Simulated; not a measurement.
# NaC (quartet): PBE, BLYP, r2SCAN, B97M-V, PBE0, B3LYP over vertical spin and charge gaps, def2-QZVPP

Aim: run NaC (quartet) with these functionals over vertical spin and charge gaps, and hold them against the top wave-function level at the same points.

Program: an electronic-structure code, Gaussian basis. Level of theory: def2-QZVPP, all electrons in the functionals. These are calculated values, not measurements.

The runs, in order: PBE, BLYP, r2SCAN, B97M-V, PBE0, B3LYP, at charge 0, quartet; charge 0, doublet; charge 0, sextet; charge 1, triplet; charge 1, quintet.

## (1) The system

The geometry is a PBE0/def2-TZVP stationary point (not a proven minimum).

2 atoms, charge 0, spin multiplicity 4.

Atoms are counted from 1 here; the program's logs count them from 0.

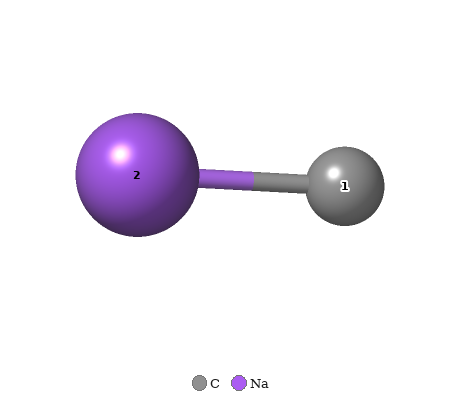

The geometry (carbon grey, sodium purple); atoms are numbered from 1 in the order of the file.

As a file:

```
C     0.0000    0.0000    0.0000
Na    0.0000    0.0000    2.2288
```

No dispersion term is added; B97M-V holds VV10 nonlocal correlation. B3LYP takes the VWN-RPA correlation.

The geometry shown and the zero of energy belong to the point charge 0, quartet. The yardstick, UCCSD(T), and other wave-function levels (R restricted, U unrestricted, valence and pair active spaces) come from earlier runs.

## (2) PBE, charge 0, quartet

in.yaml

```yaml
crystal:
  periodic: [false, false, false]
  atoms:
    - {symbol: C, position_ang: [0.000000, 0.000000, 0.000000]}
    - {symbol: Na, position_ang: [0.000000, 0.000000, 2.228800]}
basis:
  gaussian: {orbitals: "def2-QZVPP.json"}
magnetization: {spin_polarized: true, initial_magnetization: 3}
hamiltonian: {xc: {name: PBE}}
output: {orbitals: {seedname: orbitals}}
```

The run is started by

```sh
dft run in.yaml --threads 1 --pin off --events-out ev --progress --plain --max-ram 2393MiB
```

Standard output, shortened:

```text
Functional definition: PBE
  name "PBE"
  cite "Perdew, Burke & Ernzerhof, Phys. Rev. Lett. 77, 3865 (1996) doi:10.1103/PhysRevLett.77.3865"
  parent pbe
[...]
510 factors; their error is unknown
[...]
mean field -5443.51694752 eV, -200.0455580732 hartree, gradient 9.5e-6 eV, S^2 3.752226; 3 other end points of the search recorded, 0 dependent functions left out
reference -5443.51701173 eV, -200.0455604327 hartree; 10, 7 occupied and 105, 108 virtual orbitals, 510 factors
Total energy: -5443.51701173 eV, -200.0455604327 hartree
```

Run time: 3.6 s. Hardware: 1 thread of Arm Neoverse V2, shared host.

From the report: ⟨S²⟩ of the determinant 3.752 (pure quartet: 3.75).

## (3) PBE, charge 0, doublet

Changes to in.yaml since step 2:

```diff
@@ -7,3 +7,3 @@
   gaussian: {orbitals: "def2-QZVPP.json"}
-magnetization: {spin_polarized: true, initial_magnetization: 3}
+magnetization: {spin_polarized: true, initial_magnetization: 1}
 hamiltonian: {xc: {name: PBE}}
```

Launched as before.

Standard output, shortened:

```text
Functional definition: PBE
  name "PBE"
  cite "Perdew, Burke & Ernzerhof, Phys. Rev. Lett. 77, 3865 (1996) doi:10.1103/PhysRevLett.77.3865"
  parent pbe
[...]
510 factors; their error is unknown
[...]
mean field -5442.97105407 eV, -200.0254968587 hartree, gradient 1.0e-5 eV, S^2 1.695998; 20 other end points of the search recorded, 0 dependent functions left out
reference -5442.97110883 eV, -200.0254988713 hartree; 9, 8 occupied and 106, 107 virtual orbitals, 510 factors
Total energy: -5442.97110883 eV, -200.0254988713 hartree
```

Wall time 23 s (1 thread of Arm Neoverse V2, shared host).

From the report: ⟨S²⟩ of the determinant 1.696 (pure doublet: 0.75). The determinant is far from a pure spin state, so its energy mixes those of several spin states (harmless only where they are near-degenerate, as at dissociation).

From charge 0, quartet: +12.6 kcal/mol.

## (4) PBE, charge 0, sextet

Changes to in.yaml since step 3:

```diff
@@ -7,3 +7,3 @@
   gaussian: {orbitals: "def2-QZVPP.json"}
-magnetization: {spin_polarized: true, initial_magnetization: 1}
+magnetization: {spin_polarized: true, initial_magnetization: 5}
 hamiltonian: {xc: {name: PBE}}
```

The command is unchanged.

Standard output, shortened:

```text
Functional definition: PBE
  name "PBE"
  cite "Perdew, Burke & Ernzerhof, Phys. Rev. Lett. 77, 3865 (1996) doi:10.1103/PhysRevLett.77.3865"
  parent pbe
[...]
510 factors; their error is unknown
[...]
mean field -5436.52173995 eV, -199.7884889364 hartree, gradient 2.1e-5 eV, S^2 8.750034; 0 other end points of the search recorded, 0 dependent functions left out
reference -5436.52179289 eV, -199.7884908821 hartree; 11, 6 occupied and 104, 109 virtual orbitals, 510 factors
Total energy: -5436.52179289 eV, -199.7884908821 hartree
```

It took 2 s on 1 thread of Arm Neoverse V2, shared host.

From the report: ⟨S²⟩ of the determinant 8.750 (pure sextet: 8.75).

From charge 0, quartet: +161.3 kcal/mol.

## (5) PBE, charge 1, triplet

Changes to in.yaml since step 4:

```diff
@@ -7,3 +7,4 @@
   gaussian: {orbitals: "def2-QZVPP.json"}
-magnetization: {spin_polarized: true, initial_magnetization: 5}
+total_charge: 1
+magnetization: {spin_polarized: true, initial_magnetization: 2}
 hamiltonian: {xc: {name: PBE}}
```

Launched as before.

Standard output, shortened:

```text
Functional definition: PBE
  name "PBE"
  cite "Perdew, Burke & Ernzerhof, Phys. Rev. Lett. 77, 3865 (1996) doi:10.1103/PhysRevLett.77.3865"
  parent pbe
[...]
510 factors; their error is unknown
[...]
mean field -5436.09559091 eV, -199.7728282479 hartree, gradient 2.2e-5 eV, S^2 2.002640; 7 other end points of the search recorded, 0 dependent functions left out
reference -5436.09562976 eV, -199.7728296757 hartree; 9, 7 occupied and 106, 108 virtual orbitals, 510 factors
Total energy: -5436.09562976 eV, -199.7728296757 hartree
```

Run time: 4.9 s. Hardware: 1 thread of Arm Neoverse V2, shared host.

From the report: ⟨S²⟩ of the determinant 2.003 (pure triplet: 2.00).

From charge 0, quartet: +171.1 kcal/mol.

## (6) PBE, charge 1, quintet

Changes to in.yaml since step 5:

```diff
@@ -8,3 +8,3 @@
 total_charge: 1
-magnetization: {spin_polarized: true, initial_magnetization: 2}
+magnetization: {spin_polarized: true, initial_magnetization: 4}
 hamiltonian: {xc: {name: PBE}}
```

Same command.

Standard output, shortened:

```text
Functional definition: PBE
  name "PBE"
  cite "Perdew, Burke & Ernzerhof, Phys. Rev. Lett. 77, 3865 (1996) doi:10.1103/PhysRevLett.77.3865"
  parent pbe
[...]
510 factors; their error is unknown
[...]
mean field -5431.73757203 eV, -199.6126740081 hartree, gradient 2.6e-5 eV, S^2 6.000019; 0 other end points of the search recorded, 0 dependent functions left out
reference -5431.73761248 eV, -199.6126754947 hartree; 10, 6 occupied and 105, 109 virtual orbitals, 510 factors
Total energy: -5431.73761248 eV, -199.6126754947 hartree
```

It took 1.8 s on 1 thread of Arm Neoverse V2, shared host.

From the report: ⟨S²⟩ of the determinant 6.000 (pure quintet: 6.00).

From charge 0, quartet: +271.6 kcal/mol.

## (7) BLYP, charge 0, quartet

in.yaml

```yaml
crystal:
  periodic: [false, false, false]
  atoms:
    - {symbol: C, position_ang: [0.000000, 0.000000, 0.000000]}
    - {symbol: Na, position_ang: [0.000000, 0.000000, 2.228800]}
basis:
  gaussian: {orbitals: "def2-QZVPP.json"}
magnetization: {spin_polarized: true, initial_magnetization: 3}
hamiltonian: {xc: {name: BLYP}}
```

Launched as before.

Standard output, shortened:

```text
Functional definition: BLYP
  name "BLYP"
  cite "Becke, Phys. Rev. A 38, 3098 (1988) doi:10.1103/PhysRevA.38.3098"
  cite "Lee, Yang & Parr, Phys. Rev. B 37, 785 (1988) doi:10.1103/PhysRevB.37.785"
[...]
510 factors; their error is unknown
[...]
mean field -5447.85640246 eV, -200.2050301006 hartree, gradient 1.2e-5 eV, S^2 3.753123; 3 other end points of the search recorded, 0 dependent functions left out
reference -5447.85668418 eV, -200.2050404536 hartree; 10, 7 occupied and 105, 108 virtual orbitals, 510 factors
Total energy: -5447.85668418 eV, -200.2050404536 hartree
```

Wall time 3.9 s (1 thread of Arm Neoverse V2, shared host).

From the report: ⟨S²⟩ of the determinant 3.753 (pure quartet: 3.75).

## (8) BLYP, charge 0, doublet

Changes to in.yaml since step 7:

```diff
@@ -7,3 +7,3 @@
   gaussian: {orbitals: "def2-QZVPP.json"}
-magnetization: {spin_polarized: true, initial_magnetization: 3}
+magnetization: {spin_polarized: true, initial_magnetization: 1}
 hamiltonian: {xc: {name: BLYP}}
```

The command is unchanged.

Standard output, shortened:

```text
Functional definition: BLYP
  name "BLYP"
  cite "Becke, Phys. Rev. A 38, 3098 (1988) doi:10.1103/PhysRevA.38.3098"
  cite "Lee, Yang & Parr, Phys. Rev. B 37, 785 (1988) doi:10.1103/PhysRevB.37.785"
[...]
510 factors; their error is unknown
[...]
mean field -5447.45557178 eV, -200.1902998449 hartree, gradient 9.6e-6 eV, S^2 1.672686; 14 other end points of the search recorded, 0 dependent functions left out
reference -5447.45584818 eV, -200.1903100023 hartree; 9, 8 occupied and 106, 107 virtual orbitals, 510 factors
Total energy: -5447.45584818 eV, -200.1903100023 hartree
```

Wall time 27 s (1 thread of Arm Neoverse V2, shared host).

From the report: ⟨S²⟩ of the determinant 1.673 (pure doublet: 0.75). The determinant is far from a pure spin state, so its energy mixes those of several spin states (harmless only where they are near-degenerate, as at dissociation).

From charge 0, quartet: +9.2 kcal/mol.

## (9) BLYP, charge 0, sextet

Changes to in.yaml since step 8:

```diff
@@ -7,3 +7,3 @@
   gaussian: {orbitals: "def2-QZVPP.json"}
-magnetization: {spin_polarized: true, initial_magnetization: 1}
+magnetization: {spin_polarized: true, initial_magnetization: 5}
 hamiltonian: {xc: {name: BLYP}}
```

The command is unchanged.

Standard output, shortened:

```text
Functional definition: BLYP
  name "BLYP"
  cite "Becke, Phys. Rev. A 38, 3098 (1988) doi:10.1103/PhysRevA.38.3098"
  cite "Lee, Yang & Parr, Phys. Rev. B 37, 785 (1988) doi:10.1103/PhysRevB.37.785"
[...]
510 factors; their error is unknown
[...]
mean field -5440.32573158 eV, -199.9282830505 hartree, gradient 1.9e-5 eV, S^2 8.750033; 0 other end points of the search recorded, 0 dependent functions left out
reference -5440.32603347 eV, -199.9282941446 hartree; 11, 6 occupied and 104, 109 virtual orbitals, 510 factors
Total energy: -5440.32603347 eV, -199.9282941446 hartree
```

Wall time 2.1 s (1 thread of Arm Neoverse V2, shared host).

From the report: ⟨S²⟩ of the determinant 8.750 (pure sextet: 8.75).

From charge 0, quartet: +173.7 kcal/mol.

## (10) BLYP, charge 1, triplet

Changes to in.yaml since step 9:

```diff
@@ -7,3 +7,4 @@
   gaussian: {orbitals: "def2-QZVPP.json"}
-magnetization: {spin_polarized: true, initial_magnetization: 5}
+total_charge: 1
+magnetization: {spin_polarized: true, initial_magnetization: 2}
 hamiltonian: {xc: {name: BLYP}}
```

Same command.

Standard output, shortened:

```text
Functional definition: BLYP
  name "BLYP"
  cite "Becke, Phys. Rev. A 38, 3098 (1988) doi:10.1103/PhysRevA.38.3098"
  cite "Lee, Yang & Parr, Phys. Rev. B 37, 785 (1988) doi:10.1103/PhysRevB.37.785"
[...]
510 factors; their error is unknown
[...]
mean field -5440.66404746 eV, -199.9407159297 hartree, gradient 1.7e-5 eV, S^2 2.002808; 7 other end points of the search recorded, 0 dependent functions left out
reference -5440.66430307 eV, -199.9407253230 hartree; 9, 7 occupied and 106, 108 virtual orbitals, 510 factors
Total energy: -5440.66430307 eV, -199.9407253230 hartree
```

It took 5.5 s on 1 thread of Arm Neoverse V2, shared host.

From the report: ⟨S²⟩ of the determinant 2.003 (pure triplet: 2.00).

From charge 0, quartet: +165.9 kcal/mol.

## (11) BLYP, charge 1, quintet

Changes to in.yaml since step 10:

```diff
@@ -8,3 +8,3 @@
 total_charge: 1
-magnetization: {spin_polarized: true, initial_magnetization: 2}
+magnetization: {spin_polarized: true, initial_magnetization: 4}
 hamiltonian: {xc: {name: BLYP}}
```

The command is unchanged.

Standard output, shortened:

```text
Functional definition: BLYP
  name "BLYP"
  cite "Becke, Phys. Rev. A 38, 3098 (1988) doi:10.1103/PhysRevA.38.3098"
  cite "Lee, Yang & Parr, Phys. Rev. B 37, 785 (1988) doi:10.1103/PhysRevB.37.785"
[...]
510 factors; their error is unknown
[...]
mean field -5435.62554199 eV, -199.7555542686 hartree, gradient 2.6e-5 eV, S^2 6.000031; 0 other end points of the search recorded, 0 dependent functions left out
reference -5435.62583025 eV, -199.7555648622 hartree; 10, 6 occupied and 105, 109 virtual orbitals, 510 factors
Total energy: -5435.62583025 eV, -199.7555648622 hartree
```

It took 1.9 s on 1 thread of Arm Neoverse V2, shared host.

From the report: ⟨S²⟩ of the determinant 6.000 (pure quintet: 6.00).

From charge 0, quartet: +282.1 kcal/mol.

## (12) r2SCAN, charge 0, quartet

in.yaml

```yaml
crystal:
  periodic: [false, false, false]
  atoms:
    - {symbol: C, position_ang: [0.000000, 0.000000, 0.000000]}
    - {symbol: Na, position_ang: [0.000000, 0.000000, 2.228800]}
basis:
  gaussian: {orbitals: "def2-QZVPP.json"}
magnetization: {spin_polarized: true, initial_magnetization: 3}
hamiltonian: {xc: {name: r2SCAN}}
```

Same command.

Standard output, shortened:

```text
Functional definition: r2SCAN
  name "r2SCAN"
  cite "Furness, Kaplan, Ning, Perdew & Sun, J. Phys. Chem. Lett. 11, 8208 (2020) doi:10.1021/acs.jpclett.0c02405"
  cite "Furness, Kaplan, Ning, Perdew & Sun, J. Phys. Chem. Lett. 11, 9248 (2020) doi:10.1021/acs.jpclett.0c03077"
  parent r2scan
[...]
510 factors; their error is unknown
[...]
mean field -5446.83716577 eV, -200.1675738430 hartree, gradient 7.1e-5 eV, S^2 3.753901; 0 other end points of the search recorded, 0 dependent functions left out
reference -5446.83719955 eV, -200.1675750846 hartree; 10, 7 occupied and 105, 108 virtual orbitals, 510 factors
Total energy: -5446.83719955 eV, -200.1675750846 hartree
```

Run time: 3.7 s. Hardware: 1 thread of Arm Neoverse V2, shared host.

From the report: ⟨S²⟩ of the determinant 3.754 (pure quartet: 3.75).

## (13) r2SCAN, charge 0, doublet

Changes to in.yaml since step 12:

```diff
@@ -7,3 +7,3 @@
   gaussian: {orbitals: "def2-QZVPP.json"}
-magnetization: {spin_polarized: true, initial_magnetization: 3}
+magnetization: {spin_polarized: true, initial_magnetization: 1}
 hamiltonian: {xc: {name: r2SCAN}}
```

Launched as before.

Standard output, shortened:

```text
Functional definition: r2SCAN
  name "r2SCAN"
  cite "Furness, Kaplan, Ning, Perdew & Sun, J. Phys. Chem. Lett. 11, 8208 (2020) doi:10.1021/acs.jpclett.0c02405"
  cite "Furness, Kaplan, Ning, Perdew & Sun, J. Phys. Chem. Lett. 11, 9248 (2020) doi:10.1021/acs.jpclett.0c03077"
  parent r2scan
[...]
510 factors; their error is unknown
[...]
mean field -5446.22635937 eV, -200.1451271220 hartree, gradient 7.8e-6 eV, S^2 1.742378; 15 other end points of the search recorded, 0 dependent functions left out
reference -5446.22639345 eV, -200.1451283746 hartree; 9, 8 occupied and 106, 107 virtual orbitals, 510 factors
Total energy: -5446.22639345 eV, -200.1451283746 hartree
```

Wall time 41 s (1 thread of Arm Neoverse V2, shared host).

From the report: ⟨S²⟩ of the determinant 1.742 (pure doublet: 0.75). The determinant is far from a pure spin state, so its energy mixes those of several spin states (harmless only where they are near-degenerate, as at dissociation).

From charge 0, quartet: +14.1 kcal/mol.

## (14) r2SCAN, charge 0, sextet

Changes to in.yaml since step 13:

```diff
@@ -7,3 +7,3 @@
   gaussian: {orbitals: "def2-QZVPP.json"}
-magnetization: {spin_polarized: true, initial_magnetization: 1}
+magnetization: {spin_polarized: true, initial_magnetization: 5}
 hamiltonian: {xc: {name: r2SCAN}}
```

The command is unchanged.

Standard output, shortened:

```text
Functional definition: r2SCAN
  name "r2SCAN"
  cite "Furness, Kaplan, Ning, Perdew & Sun, J. Phys. Chem. Lett. 11, 8208 (2020) doi:10.1021/acs.jpclett.0c02405"
  cite "Furness, Kaplan, Ning, Perdew & Sun, J. Phys. Chem. Lett. 11, 9248 (2020) doi:10.1021/acs.jpclett.0c03077"
  parent r2scan
[...]
510 factors; their error is unknown
[...]
mean field -5440.36153404 eV, -199.9295987665 hartree, gradient 6.4e-5 eV, S^2 8.750082; 0 other end points of the search recorded, 0 dependent functions left out
reference -5440.36157545 eV, -199.9296002882 hartree; 11, 6 occupied and 104, 109 virtual orbitals, 510 factors
Total energy: -5440.36157545 eV, -199.9296002882 hartree
```

Run time: 3.5 s. Hardware: 1 thread of Arm Neoverse V2, shared host.

From the report: ⟨S²⟩ of the determinant 8.750 (pure sextet: 8.75).

From charge 0, quartet: +149.3 kcal/mol.

## (15) r2SCAN, charge 1, triplet

Changes to in.yaml since step 14:

```diff
@@ -7,3 +7,4 @@
   gaussian: {orbitals: "def2-QZVPP.json"}
-magnetization: {spin_polarized: true, initial_magnetization: 5}
+total_charge: 1
+magnetization: {spin_polarized: true, initial_magnetization: 2}
 hamiltonian: {xc: {name: r2SCAN}}
```

Same command.

Standard output, shortened:

```text
Functional definition: r2SCAN
  name "r2SCAN"
  cite "Furness, Kaplan, Ning, Perdew & Sun, J. Phys. Chem. Lett. 11, 8208 (2020) doi:10.1021/acs.jpclett.0c02405"
  cite "Furness, Kaplan, Ning, Perdew & Sun, J. Phys. Chem. Lett. 11, 9248 (2020) doi:10.1021/acs.jpclett.0c03077"
  parent r2scan
[...]
510 factors; their error is unknown
[...]
mean field -5439.54038350 eV, -199.8994220405 hartree, gradient 7.1e-6 eV, S^2 2.005920; 7 other end points of the search recorded, 0 dependent functions left out
reference -5439.54039615 eV, -199.8994225057 hartree; 9, 7 occupied and 106, 108 virtual orbitals, 510 factors
Total energy: -5439.54039615 eV, -199.8994225057 hartree
```

Run time: 18 s. Hardware: 1 thread of Arm Neoverse V2, shared host.

From the report: ⟨S²⟩ of the determinant 2.006 (pure triplet: 2.00).

From charge 0, quartet: +168.3 kcal/mol.

## (16) r2SCAN, charge 1, quintet

Changes to in.yaml since step 15:

```diff
@@ -8,3 +8,3 @@
 total_charge: 1
-magnetization: {spin_polarized: true, initial_magnetization: 2}
+magnetization: {spin_polarized: true, initial_magnetization: 4}
 hamiltonian: {xc: {name: r2SCAN}}
```

The command is unchanged.

Standard output, shortened:

```text
Functional definition: r2SCAN
  name "r2SCAN"
  cite "Furness, Kaplan, Ning, Perdew & Sun, J. Phys. Chem. Lett. 11, 8208 (2020) doi:10.1021/acs.jpclett.0c02405"
  cite "Furness, Kaplan, Ning, Perdew & Sun, J. Phys. Chem. Lett. 11, 9248 (2020) doi:10.1021/acs.jpclett.0c03077"
  parent r2scan
[...]
510 factors; their error is unknown
[...]
mean field -5435.73427625 eV, -199.7595501791 hartree, gradient 2.2e-5 eV, S^2 6.000044; 0 other end points of the search recorded, 0 dependent functions left out
reference -5435.73428973 eV, -199.7595506747 hartree; 10, 6 occupied and 105, 109 virtual orbitals, 510 factors
Total energy: -5435.73428973 eV, -199.7595506747 hartree
```

Wall time 3 s (1 thread of Arm Neoverse V2, shared host).

From the report: ⟨S²⟩ of the determinant 6.000 (pure quintet: 6.00).

From charge 0, quartet: +256.0 kcal/mol.

## (17) B97M-V, charge 0, quartet

in.yaml

```yaml
crystal:
  periodic: [false, false, false]
  atoms:
    - {symbol: C, position_ang: [0.000000, 0.000000, 0.000000]}
    - {symbol: Na, position_ang: [0.000000, 0.000000, 2.228800]}
basis:
  gaussian: {orbitals: "def2-QZVPP.json"}
magnetization: {spin_polarized: true, initial_magnetization: 3}
hamiltonian: {xc: {name: B97M-V}}
```

Same command.

Standard output, shortened:

```text
Functional definition: B97M-V
  name "B97M-V"
  cite "Mardirossian & Head-Gordon, J. Chem. Phys. 142, 074111 (2015) doi:10.1063/1.4907719"
  cite "Becke, J. Chem. Phys. 107, 8554 (1997) doi:10.1063/1.475007"
  cite "Vydrov & Van Voorhis, J. Chem. Phys. 133, 244103 (2010) doi:10.1063/1.3521275"
  # Of w^i u^j: cxij and so on, Table III.
[...]
  gx(w, u) = cx00 + cx01*u + cx02*u^2 + (cx10 + cx11*u)*w
[...]
  gos(w, u) = cos00 + cos01*u + cos03*u^3 + cos10*w + cos32*w^3*u^2
[...]
      + integral(e_c_pw_mod_opposite_spin*gos(b97_w_opposite, b97_u_opposite)) + vv10(b, c)
510 factors; their error is unknown
[...]
mean field -5447.22516236 eV, -200.1818324550 hartree, gradient 5.8e-6 eV, S^2 3.757218; 4 other end points of the search recorded, 0 dependent functions left out
reference -5447.22525102 eV, -200.1818357131 hartree; 10, 7 occupied and 105, 108 virtual orbitals, 510 factors
Total energy: -5447.22525102 eV, -200.1818357131 hartree
```

Run time: 14 s. Hardware: 1 thread of Arm Neoverse V2, shared host; peak memory 0.26 GiB.

From the report: ⟨S²⟩ of the determinant 3.757 (pure quartet: 3.75).

## (18) B97M-V, charge 0, doublet

Changes to in.yaml since step 17:

```diff
@@ -7,3 +7,3 @@
   gaussian: {orbitals: "def2-QZVPP.json"}
-magnetization: {spin_polarized: true, initial_magnetization: 3}
+magnetization: {spin_polarized: true, initial_magnetization: 1}
 hamiltonian: {xc: {name: B97M-V}}
```

Launched as before.

Standard output, shortened:

```text
Functional definition: B97M-V
  name "B97M-V"
  cite "Mardirossian & Head-Gordon, J. Chem. Phys. 142, 074111 (2015) doi:10.1063/1.4907719"
  cite "Becke, J. Chem. Phys. 107, 8554 (1997) doi:10.1063/1.475007"
  cite "Vydrov & Van Voorhis, J. Chem. Phys. 133, 244103 (2010) doi:10.1063/1.3521275"
  # Of w^i u^j: cxij and so on, Table III.
[...]
  gx(w, u) = cx00 + cx01*u + cx02*u^2 + (cx10 + cx11*u)*w
[...]
  gos(w, u) = cos00 + cos01*u + cos03*u^3 + cos10*w + cos32*w^3*u^2
[...]
      + integral(e_c_pw_mod_opposite_spin*gos(b97_w_opposite, b97_u_opposite)) + vv10(b, c)
510 factors; their error is unknown
[...]
mean field -5446.34609179 eV, -200.1495272073 hartree, gradient 9.8e-6 eV, S^2 1.675928; 15 other end points of the search recorded, 0 dependent functions left out
reference -5446.34617176 eV, -200.1495301463 hartree; 9, 8 occupied and 106, 107 virtual orbitals, 510 factors
Total energy: -5446.34617176 eV, -200.1495301463 hartree
```

Wall time 59 s (1 thread of Arm Neoverse V2, shared host); peak memory 0.31 GiB.

From the report: ⟨S²⟩ of the determinant 1.676 (pure doublet: 0.75). The determinant is far from a pure spin state, so its energy mixes those of several spin states (harmless only where they are near-degenerate, as at dissociation).

From charge 0, quartet: +20.3 kcal/mol.

[end of part 1 of 2]
